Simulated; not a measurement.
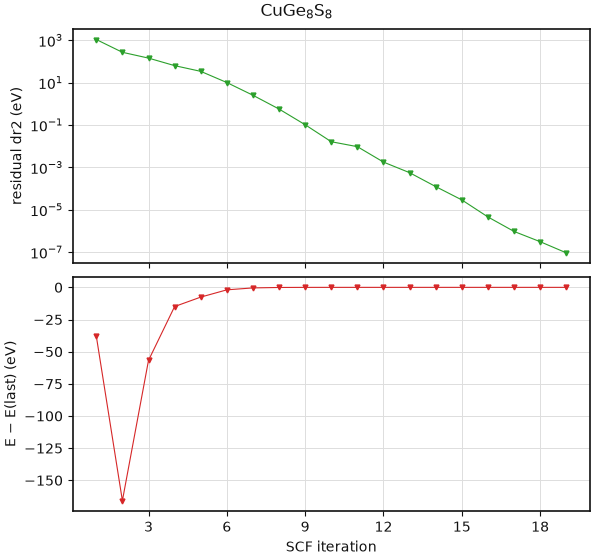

The plot shows the SCF iterations of a calculation: density residual dr2, Harris–Foulkes energy less its last value. The starting density is a sum of atomic densities corrected by a trained network.

CuGe$_{8}$S$_{8}$ (defect cell, 17 atoms in the cell, total charge −4), run with an electronic-structure code.

```
crystal:
  lattice:
    - [0.0, 3.6648200652, -4.458243773]
    - [0.0, 3.6648200652, 4.458243773]
    - [10.7854110842, 0.0, 0.0]
  atoms:
    - { symbol: Ge, position: [0.9659518934, 0.2832694332, 0.9139308459] }
    - { symbol: Ge, position: [0.4431117511, 0.806031851, 0.8722727924] }
    - { symbol: Ge, position: [0.0106850857, 0.7512569875, 0.059891327] }
    - { symbol: Ge, position: [0.4979161109, 0.2384481852, 0.059936634] }
    - { symbol: Ge, position: [0.9917135797, 0.7644483822, 0.5892484215] }
    - { symbol: Ge, position: [0.4847237817, 0.2574783758, 0.5892706685] }
    - { symbol: Ge, position: [0.0353184566, 0.2139360987, 0.4609878719] }
    - { symbol: Ge, position: [0.5612251205, 0.6880180099, 0.3840891781] }
    - { symbol: S, position: [0.8944278861, 0.3547312416, 0.6575029722] }
    - { symbol: S, position: [0.4066896422, 0.8424862719, 0.6494778004] }
    - { symbol: S, position: [0.1265015714, 0.6217994564, 0.3766246549] }
    - { symbol: S, position: [0.6273830189, 0.1227028621, 0.3766389121] }
    - { symbol: S, position: [0.3807169384, 0.3762193876, 0.8529649844] }
    - { symbol: S, position: [0.8729081828, 0.8684666075, 0.8529615779] }
    - { symbol: S, position: [0.6123736656, 0.6367912079, 0.1528294081] }
    - { symbol: S, position: [0.0910547707, 0.1581390618, 0.1349740922] }
    - { symbol: Cu, position: [0.8607697305, 0.3884669481, 0.2367525683] }
total_charge: -4
basis:
  ecutwfc: 420
  xc_grid: 2
kpoints:
  mp_grid: { grid: [3, 3, 2], shift: [0.0, 0.0, 0.5] }
hamiltonian:
  xc: pbe
scf:
  occupations: { method: gaussian, width: 0.02 }
  max_iter: 80
output:
  forces: true
  eigenvalues: true
```

Command:
```bash
dft run input.yaml --threads 4 --pin off --max-ram 10240MiB --backend cpu --events-out ev --progress --plain --runs-dir out
```

### Did the calculation converge?

It converged, after 19 iterations. The residual falls at every step.

### Is anything amiss with this input?

The input holds a fault (a charge that the system can't hold). The SCF closed all the same, which doesn't make the results meaningful for the real system.

Run time: a run of the calculation behind this (17 atoms in its input) needed 3.7 s of wall time on 4 threads of AMD EPYC 9R45 (Zen 5), with a peak memory of 1.2 GiB. The host was shared, so the time is rough. The program was a development build.
